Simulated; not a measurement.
## Ti₆HO₁₂F: geometry relaxation (part 3 of 4)

The same run, continued: Ti₆HO₁₂F (slab, 20 atoms in the cell); DFT r2SCAN-D3(BJ), scalar-relativistic, plane waves, PAW, PAW set soft_1, no spin polarisation; cutoff 500 eV, 2×2×1 k-mesh, Gaussian smearing of 0.05 eV. The structure derives from an entry of the Crystallography Open Database. The input holds or restrains some coordinates. It belongs to a series of runs on one base structure; here: end point B relaxed.

Geometry of the input (Å; fractional positions):
```
5.4621  0.0000  0.0000
1.6013  5.2221  0.0000
0.0000  0.0000  18.7065
Ti 0.0000  0.0000  0.0535
Ti 0.3867  0.3867  0.1119
O  0.1667  0.1667  0.1247
O  0.0817  0.6916  0.1119
O  0.6066  0.6066  0.0991
O  0.6916  0.0817  0.1119
Ti 0.7733  0.7733  0.1703
Ti 0.1600  0.1600  0.2288
O  0.9400  0.9400  0.2416
O  0.8550  0.4649  0.2288
O  0.3799  0.3799  0.2159
O  0.4649  0.8550  0.2288
Ti 0.5466  0.5466  0.2872
Ti 0.9333  0.9333  0.3457
O  0.7133  0.7133  0.3585
O  0.6283  0.2382  0.3457
O  0.1532  0.1532  0.3328
O  0.2382  0.6283  0.3457
F  0.9049  0.1082  0.4542
H  1.3682  -0.1684  0.3500
```

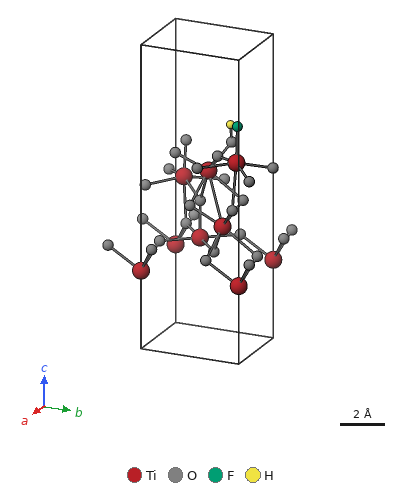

Fig. 1: The geometry at step 10 of the log (ball-and-stick view of the cell of the calculation, with the vacuum cut short, seen slightly off an axis; bonded neighbours outside the cell are drawn too).

### Trajectory as extended XYZ, continued
```
20
Lattice="5.4621 0.0000 0.0000 1.6013 5.2221 0.0000 0.0000 0.0000 18.7065" Properties=species:S:1:pos:R:3:forces:R:3 step=4 energy=-22695.25739
Ti    0.0000    0.0000    1.0000   -0.8089  -0.6408   9.3639
Ti    2.7310    2.0191    2.0932    2.6110   2.0198   3.3883
O     1.1774    0.8705    2.3336   -2.2037  -1.6094  -5.1552
O     1.5536    3.6117    2.0932    0.2676   2.0713  -3.9512
O     4.2847    3.1678    1.8529   -1.5140  -1.1512  -1.0226
O     3.9085    0.4266    2.0932    2.0195  -0.3235  -3.9275
Ti    5.3557    3.9764    3.3360   -0.1112   0.2218  -0.1109
Ti    1.0793    0.8029    4.4743   -0.1345  -0.6052   0.4209
O     6.5815    4.8993    4.4543    0.4268   0.1107  -0.2344
O     5.4302    2.4029    4.2431   -0.1048  -0.0854   0.1459
O     2.7082    2.0141    3.8393    0.0534   0.0772   0.3301
O     3.8749    4.4719    4.2281   -0.1229   0.1459   0.0320
Ti    3.9366    2.7867    5.5382   -0.2226   0.3568   0.4485
Ti    6.4433    4.9422    6.6439   -0.0659  -0.0766  -0.0906
O     5.0520    3.7754    6.5913   -0.0938  -0.6268  -0.1174
O     3.8555    1.2312    6.3252   -0.2870   0.3193  -0.3396
O     1.0782    0.8191    6.1775   -0.0654   0.4284  -0.1778
O     2.4492    3.5995    6.5664    0.0791  -0.6104  -0.3174
F     5.0574    0.1589    8.3330    0.0963  -0.3079   0.6855
H     6.9775   -1.0151    6.9164    0.1814   0.2864   0.6237
20
Lattice="5.4621 0.0000 0.0000 1.6013 5.2221 0.0000 0.0000 0.0000 18.7065" Properties=species:S:1:pos:R:3:forces:R:3 step=5 energy=-22695.42017
Ti    0.0000    0.0000    1.0000   -0.7780  -0.6869   9.5467
Ti    2.7310    2.0191    2.0932    2.4760   2.0194   3.9519
O     1.1774    0.8705    2.3336   -2.2398  -1.6249  -5.0674
O     1.5536    3.6117    2.0932    0.1693   2.1559  -3.9522
O     4.2847    3.1678    1.8529   -1.4306  -1.0550  -0.9236
O     3.9085    0.4266    2.0932    2.0111  -0.3730  -3.8679
Ti    5.3359    3.9829    3.3554   -0.1119  -0.3106  -0.0326
Ti    1.0601    0.7786    4.5170    0.0262   0.1109  -0.2229
O     6.6072    4.8885    4.4446   -0.0660  -0.1840   0.1437
O     5.4041    2.3959    4.2677   -0.0406   0.2532  -0.1353
O     2.7032    2.0259    3.8511   -0.0372  -0.0123  -0.0664
O     3.8631    4.4883    4.2583    0.2019  -0.0756   0.0483
Ti    3.9152    2.7905    5.5929   -0.3094   0.0079  -0.7901
Ti    6.4074    4.9088    6.6862    0.2164   0.6951   0.1250
O     5.0670    3.6938    6.6114    0.4553   0.1406   0.4495
O     3.8121    1.2198    6.3226    0.1015  -0.8679   0.2507
O     1.0352    0.8609    6.2089   -0.3018  -0.0598   0.3972
O     2.4504    3.5750    6.6049    0.8963   1.0989   0.9699
F     5.0391    0.0021    8.4331   -0.0700  -0.2593  -0.2678
H     6.9715   -1.0581    7.1063   -1.1686  -0.9732  -0.5546
20
Lattice="5.4621 0.0000 0.0000 1.6013 5.2221 0.0000 0.0000 0.0000 18.7065" Properties=species:S:1:pos:R:3:forces:R:3 step=6 energy=-22695.54138
Ti    0.0000    0.0000    1.0000   -0.7998  -0.6861   9.5280
Ti    2.7310    2.0191    2.0932    2.3938   1.9452   3.9830
O     1.1774    0.8705    2.3336   -2.2304  -1.6555  -4.9920
O     1.5536    3.6117    2.0932    0.1876   2.1156  -3.9608
O     4.2847    3.1678    1.8529   -1.4359  -1.0454  -0.8864
O     3.9085    0.4266    2.0932    1.9939  -0.3936  -3.8029
Ti    5.3296    3.9644    3.3537   -0.0563  -0.2159   0.0057
Ti    1.0494    0.7615    4.5250   -0.0168  -0.0220  -0.1468
O     6.6175    4.8435    4.4510    0.0770  -0.0827   0.0521
O     5.3940    2.3802    4.2656   -0.0291   0.0894  -0.1359
O     2.6926    2.0208    3.8533   -0.0040   0.0160  -0.0105
O     3.8772    4.4819    4.2881    0.0779  -0.0677   0.0106
Ti    3.9025    2.7662    5.5922   -0.0806   0.1148  -0.2757
Ti    6.4150    4.8860    6.7035    0.0860   0.3624  -0.0721
O     5.0942    3.6330    6.6186    0.1456   0.0064   0.1599
O     3.8022    1.1648    6.2981    0.0004  -0.4106   0.1389
O     0.9892    0.8350    6.2248   -0.1323  -0.0555   0.2588
O     2.4633    3.5283    6.6828    0.7282   0.8392   0.7243
F     4.9735   -0.0520    8.4540    0.0209  -0.1456  -0.0349
H     6.9672   -1.1849    7.2609   -0.9241  -0.7085  -0.5434
20
Lattice="5.4621 0.0000 0.0000 1.6013 5.2221 0.0000 0.0000 0.0000 18.7065" Properties=species:S:1:pos:R:3:forces:R:3 step=7 energy=-22695.61166
Ti    0.0000    0.0000    1.0000   -0.8449  -0.6848   9.5733
Ti    2.7310    2.0191    2.0932    2.2905   1.8477   4.1483
O     1.1774    0.8705    2.3336   -2.2280  -1.7008  -4.9366
O     1.5536    3.6117    2.0932    0.1909   2.0923  -3.9996
O     4.2847    3.1678    1.8529   -1.4179  -1.0193  -0.8865
O     3.9085    0.4266    2.0932    1.9994  -0.4467  -3.7352
Ti    5.3221    3.9345    3.3566    0.0258  -0.2463  -0.0248
Ti    1.0366    0.7284    4.5377   -0.0022   0.0914  -0.2247
O     6.6440    4.7822    4.4495   -0.0487   0.0078   0.1195
O     5.3702    2.3457    4.2555   -0.0052   0.0764  -0.0628
O     2.6808    2.0211    3.8563   -0.0129  -0.0212  -0.0803
O     3.8880    4.4672    4.3127    0.0409  -0.0160   0.0152
Ti    3.8824    2.7555    5.6072   -0.0289   0.1597  -0.1657
Ti    6.3976    4.8730    6.7191    0.0869   0.2295  -0.0145
O     5.1076    3.5744    6.6206    0.0394   0.0348   0.0729
O     3.7693    1.1291    6.2835    0.0144  -0.3490   0.1798
O     0.9389    0.8098    6.2410   -0.0349   0.0060   0.2103
O     2.4620    3.5169    6.7476   -0.2916  -0.2005  -0.5531
F     4.9376   -0.1443    8.4874   -0.0096  -0.0142  -0.1476
H     6.8964   -1.2995    7.3999    0.2366   0.1527   0.5093
20
Lattice="5.4621 0.0000 0.0000 1.6013 5.2221 0.0000 0.0000 0.0000 18.7065" Properties=species:S:1:pos:R:3:forces:R:3 step=8 energy=-22695.63692
Ti    0.0000    0.0000    1.0000   -0.8830  -0.6624   9.5381
Ti    2.7310    2.0191    2.0932    2.2514   1.7697   4.1248
O     1.1774    0.8705    2.3336   -2.2132  -1.7071  -4.9138
O     1.5536    3.6117    2.0932    0.2121   2.0480  -4.0067
O     4.2847    3.1678    1.8529   -1.4094  -1.0124  -0.9027
O     3.9085    0.4266    2.0932    2.0024  -0.4542  -3.7231
Ti    5.3231    3.9130    3.3501    0.0367  -0.1035  -0.0859
Ti    1.0319    0.7171    4.5309    0.0229   0.0489  -0.0741
O     6.6549    4.7575    4.4478   -0.0320   0.0841   0.1326
O     5.3603    2.3291    4.2431    0.0213   0.0221   0.0075
O     2.6766    2.0192    3.8552   -0.0168  -0.0057  -0.0755
O     3.8974    4.4632    4.3157   -0.0067  -0.0011   0.0041
Ti    3.8739    2.7614    5.5998    0.0565   0.1109   0.0900
Ti    6.3963    4.8816    6.7044    0.0014   0.1030   0.0211
O     5.1115    3.5632    6.6104   -0.1208  -0.0569  -0.0330
O     3.7545    1.1170    6.2749    0.0156  -0.0830   0.1017
O     0.9211    0.8030    6.2432    0.0467   0.0447  -0.0064
O     2.4458    3.5031    6.7363    0.5606   0.2148   0.5116
F     4.9286   -0.1701    8.4780    0.0142   0.0122  -0.0795
H     6.8443   -1.4041    7.5041   -0.5603  -0.3715  -0.6347
20
Lattice="5.4621 0.0000 0.0000 1.6013 5.2221 0.0000 0.0000 0.0000 18.7065" Properties=species:S:1:pos:R:3:forces:R:3 step=9 energy=-22695.66567
Ti    0.0000    0.0000    1.0000   -0.9023  -0.6462   9.5293
Ti    2.7310    2.0191    2.0932    2.2553   1.7387   4.0346
O     1.1774    0.8705    2.3336   -2.2202  -1.7063  -4.9028
O     1.5536    3.6117    2.0932    0.2074   2.0473  -3.9781
O     4.2847    3.1678    1.8529   -1.3755  -0.9971  -0.8872
O     3.9085    0.4266    2.0932    2.0153  -0.4624  -3.7313
Ti    5.3255    3.9061    3.3484    0.0029   0.0545  -0.1277
Ti    1.0327    0.7215    4.5276    0.0421  -0.0431   0.0619
O     6.6480    4.7707    4.4558   -0.0076   0.0255   0.0840
O     5.3646    2.3312    4.2448   -0.0027  -0.0125   0.0357
O     2.6783    2.0200    3.8502   -0.0084  -0.0134   0.0240
O     3.8991    4.4631    4.3129   -0.0332  -0.0165   0.0243
Ti    3.8769    2.7648    5.6026    0.0774   0.1392   0.0450
Ti    6.3951    4.8892    6.7007    0.0510   0.1184  -0.0755
O     5.1043    3.5681    6.6135   -0.1591  -0.0609  -0.0179
O     3.7533    1.1187    6.2906    0.0001   0.0173   0.0842
O     0.9221    0.8112    6.2437    0.0260  -0.0618  -0.0771
O     2.4164    3.4759    6.7006    0.6215   0.2003   0.8956
F     4.9478   -0.1898    8.4760    0.0343  -0.0026  -0.0370
H     6.7420   -1.5591    7.5603   -0.6246  -0.3183  -0.9818
20
Lattice="5.4621 0.0000 0.0000 1.6013 5.2221 0.0000 0.0000 0.0000 18.7065" Properties=species:S:1:pos:R:3:forces:R:3 step=10 energy=-22695.70499
Ti    0.0000    0.0000    1.0000   -0.8888  -0.6299   9.5024
Ti    2.7310    2.0191    2.0932    2.2393   1.7097   4.0660
O     1.1774    0.8705    2.3336   -2.2227  -1.7019  -4.9015
O     1.5536    3.6117    2.0932    0.2141   2.0344  -3.9525
O     4.2847    3.1678    1.8529   -1.3574  -0.9913  -0.8806
O     3.9085    0.4266    2.0932    2.0134  -0.4585  -3.7336
Ti    5.3259    3.9072    3.3429    0.0245  -0.0108  -0.1114
Ti    1.0357    0.7178    4.5277    0.0239   0.0423  -0.0295
O     6.6417    4.7764    4.4613   -0.0005   0.0576   0.0744
O     5.3706    2.3366    4.2501   -0.0013  -0.0129   0.0371
O     2.6812    2.0153    3.8507   -0.0100  -0.0088  -0.0257
O     3.8973    4.4605    4.3067   -0.0583   0.0006   0.0415
Ti    3.8801    2.7775    5.6022    0.0697   0.1045   0.0035
Ti    6.3951    4.9023    6.6929    0.0368   0.0822  -0.0709
O     5.0855    3.5913    6.6206   -0.1119  -0.0551  -0.0024
O     3.7588    1.1380    6.3132    0.0400  -0.0103   0.0761
O     0.9351    0.7957    6.2421    0.0048  -0.0192  -0.0166
O     2.3831    3.4512    6.6628    0.5161   0.0584   1.0152
F     4.9838   -0.2108    8.4677    0.0239  -0.0038   0.0009
H     6.6258   -1.7138    7.5802   -0.5553  -0.1870  -1.0883
20
Lattice="5.4621 0.0000 0.0000 1.6013 5.2221 0.0000 0.0000 0.0000 18.7065" Properties=species:S:1:pos:R:3:forces:R:3 step=11 energy=-22695.75462
Ti    0.0000    0.0000    1.0000   -0.8808  -0.6227   9.4815
Ti    2.7310    2.0191    2.0932    2.2316   1.6920   4.0321
O     1.1774    0.8705    2.3336   -2.2416  -1.6959  -4.8981
O     1.5536    3.6117    2.0932    0.2047   2.0393  -3.9266
O     4.2847    3.1678    1.8529   -1.3167  -0.9787  -0.8506
O     3.9085    0.4266    2.0932    2.0190  -0.4600  -3.7438
Ti    5.3263    3.9115    3.3399    0.0363   0.0302  -0.1301
Ti    1.0364    0.7252    4.5268    0.0326   0.0031  -0.0074
O     6.6338    4.7924    4.4646   -0.0287   0.0731  -0.0104
O     5.3804    2.3494    4.2643   -0.0190  -0.0070   0.0192
O     2.6840    2.0123    3.8477   -0.0063  -0.0050  -0.0307
O     3.8920    4.4618    4.2994   -0.0268   0.0009   0.0251
Ti    3.8876    2.7973    5.6001    0.0095   0.0431   0.0093
Ti    6.3981    4.9128    6.6917   -0.0810   0.1689  -0.1727
O     5.0561    3.6237    6.6414   -0.0811  -0.0292  -0.0149
O     3.7777    1.1645    6.3278    0.0421  -0.0490   0.0492
O     0.9536    0.7713    6.2433    0.0017   0.0379   0.0003
O     2.3268    3.4188    6.6055    0.3075  -0.0340   0.5047
F     4.9865   -0.1904    8.4598    0.0801  -0.0661   0.1180
H     6.4982   -1.8603    7.5328   -0.2815  -0.1399  -0.4569
20
Lattice="5.4621 0.0000 0.0000 1.6013 5.2221 0.0000 0.0000 0.0000 18.7065" Properties=species:S:1:pos:R:3:forces:R:3 step=12 energy=-22695.79870
Ti    0.0000    0.0000    1.0000   -0.8437  -0.6104   9.4375
Ti    2.7310    2.0191    2.0932    2.1987   1.6769   3.9675
O     1.1774    0.8705    2.3336   -2.2506  -1.6866  -4.9085
O     1.5536    3.6117    2.0932    0.2066   2.0447  -3.9191
O     4.2847    3.1678    1.8529   -1.2989  -0.9553  -0.8801
O     3.9085    0.4266    2.0932    2.0061  -0.4249  -3.7862
Ti    5.3246    3.9214    3.3259   -0.0688  -0.0001   0.0633
Ti    1.0371    0.7401    4.5245    0.0284  -0.0430  -0.0257
O     6.6203    4.8261    4.4539    0.0534  -0.0080   0.0738
O     5.3827    2.3648    4.2666    0.0333   0.0123   0.0085
O     2.6859    2.0122    3.8430   -0.0021  -0.0017   0.0323
O     3.8885    4.4684    4.2955   -0.0396  -0.0140   0.0303
Ti    3.8951    2.8111    5.6055   -0.0134   0.1487  -0.0370
Ti    6.4028    4.9305    6.6914    0.0645  -0.0564  -0.0513
O     5.0447    3.6414    6.6507    0.0955   0.0735  -0.0136
O     3.7934    1.1812    6.3495   -0.0481  -0.0436   0.0789
O     0.9569    0.7801    6.2434    0.0064  -0.0572  -0.0084
O     2.3172    3.3967    6.5949    0.1618  -0.0404   0.6043
F     5.0233   -0.2266    8.4615    0.0213  -0.0156   0.0445
H     6.3939   -2.0250    7.5334   -0.3105   0.0017  -0.7123
20
Lattice="5.4621 0.0000 0.0000 1.6013 5.2221 0.0000 0.0000 0.0000 18.7065" Properties=species:S:1:pos:R:3:forces:R:3 step=13 energy=-22695.83796
Ti    0.0000    0.0000    1.0000   -0.8450  -0.6251   9.4383
Ti    2.7310    2.0191    2.0932    2.1972   1.6842   4.0272
O     1.1774    0.8705    2.3336   -2.2458  -1.6846  -4.8804
O     1.5536    3.6117    2.0932    0.1835   2.0556  -3.8888
O     4.2847    3.1678    1.8529   -1.2616  -0.9268  -0.8079
O     3.9085    0.4266    2.0932    2.0032  -0.4382  -3.7626
Ti    5.3221    3.9254    3.3310    0.0862  -0.0720  -0.0410
Ti    1.0442    0.7387    4.5256   -0.0326   0.1006  -0.0075
O     6.6246    4.8304    4.4624   -0.0461   0.0293  -0.0326
O     5.3918    2.3714    4.2775   -0.0219   0.0808  -0.0333
O     2.6886    2.0117    3.8444    0.0149  -0.0260  -0.0529
O     3.8850    4.4673    4.2994    0.0172  -0.0385   0.0098
Ti    3.9053    2.8353    5.6123    0.0036  -0.1436   0.1569
Ti    6.4162    4.9438    6.6949    0.0195   0.0706   0.0667
O     5.0536    3.6680    6.6565   -0.0447  -0.0552  -0.0553
O     3.8050    1.2007    6.3743   -0.0196   0.1685  -0.0429
O     0.9747    0.7683    6.2455    0.0488   0.0693  -0.0268
O     2.3016    3.4062    6.5615    0.1955  -0.4887   0.9937
F     5.0473   -0.2437    8.4656    0.0083   0.0050   0.0329
H     6.2664   -2.1645    7.4849   -0.2598   0.2363  -1.0963
20
Lattice="5.4621 0.0000 0.0000 1.6013 5.2221 0.0000 0.0000 0.0000 18.7065" Properties=species:S:1:pos:R:3:forces:R:3 step=14 energy=-22695.89037
Ti    0.0000    0.0000    1.0000   -0.8496  -0.6154   9.4454
Ti    2.7310    2.0191    2.0932    2.2357   1.6788   3.9886
O     1.1774    0.8705    2.3336   -2.2608  -1.6801  -4.8854
O     1.5536    3.6117    2.0932    0.1907   2.0610  -3.8788
O     4.2847    3.1678    1.8529   -1.2634  -0.9288  -0.8407
O     3.9085    0.4266    2.0932    2.0270  -0.4350  -3.8142
Ti    5.3252    3.9280    3.3278   -0.0656   0.0437   0.0598
Ti    1.0439    0.7510    4.5235    0.0297  -0.0539  -0.0075
O     6.6162    4.8504    4.4589    0.0288   0.0287  -0.0006
O     5.3942    2.3830    4.2780    0.0397  -0.0558   0.0015
O     2.6962    2.0060    3.8417   -0.0234  -0.0067  -0.0343
O     3.8850    4.4665    4.2993   -0.0384   0.0290  -0.0065
Ti    3.9104    2.8328    5.6203   -0.0090   0.1146   0.0044
Ti    6.4221    4.9511    6.7038    0.0631  -0.0451   0.0433
O     5.0537    3.6726    6.6608    0.1142   0.1054   0.0061
O     3.8106    1.2124    6.3863   -0.0102  -0.1017   0.0591
O     0.9811    0.7830    6.2435   -0.0261  -0.0856   0.0304
O     2.2867    3.3827    6.5401   -0.0212  -0.3710   0.8441
F     5.0585   -0.2453    8.4741   -0.0121   0.0173  -0.0545
H     6.1505   -2.3049    7.4119   -0.1509   0.2992  -0.9557
20
Lattice="5.4621 0.0000 0.0000 1.6013 5.2221 0.0000 0.0000 0.0000 18.7065" Properties=species:S:1:pos:R:3:forces:R:3 step=15 energy=-22695.94556
Ti    0.0000    0.0000    1.0000   -0.8572  -0.6272   9.4786
Ti    2.7310    2.0191    2.0932    2.2356   1.6846   3.9892
O     1.1774    0.8705    2.3336   -2.2761  -1.6962  -4.8889
O     1.5536    3.6117    2.0932    0.1707   2.0876  -3.8779
O     4.2847    3.1678    1.8529   -1.2403  -0.9156  -0.8199
O     3.9085    0.4266    2.0932    2.0385  -0.4562  -3.8147
Ti    5.3233    3.9292    3.3329    0.0098  -0.0126   0.0168
Ti    1.0484    0.7482    4.5264   -0.0085   0.0153  -0.0222
O     6.6149    4.8581    4.4578   -0.0155   0.0226  -0.0507
O     5.4009    2.3822    4.2842   -0.0200   0.0435   0.0001
O     2.6951    2.0062    3.8401    0.0128  -0.0284  -0.0248
O     3.8803    4.4648    4.2982    0.0135  -0.0216   0.0093
Ti    3.9156    2.8383    5.6299   -0.0139   0.0416   0.1080
Ti    6.4303    4.9524    6.7086    0.0913  -0.0188   0.1420
O     5.0589    3.6877    6.6666   -0.0283  -0.0295  -0.0488
O     3.8192    1.2163    6.3976   -0.0340   0.0660  -0.0335
O     0.9941    0.7644    6.2478    0.0135  -0.0053   0.0134
O     2.2682    3.3731    6.5191   -0.0064  -0.4643   0.6070
F     5.0662   -0.2421    8.4764   -0.0166   0.0259  -0.0356
H     6.0306   -2.4225    7.3120   -0.0691   0.2881  -0.7449
```

A run of the r2SCAN-D3(BJ) relaxation behind this (20 atoms in its input) took 8.5 min (wall time) on 4 threads of Arm Neoverse V1, with a peak memory of 2.1 GiB. Launch command: `dft run input.yaml --threads 4 --pin off --max-ram 10240MiB --backend cpu --events-out ev --progress --plain --runs-dir out`. The host was shared, so the time is rough. The program was a development build.
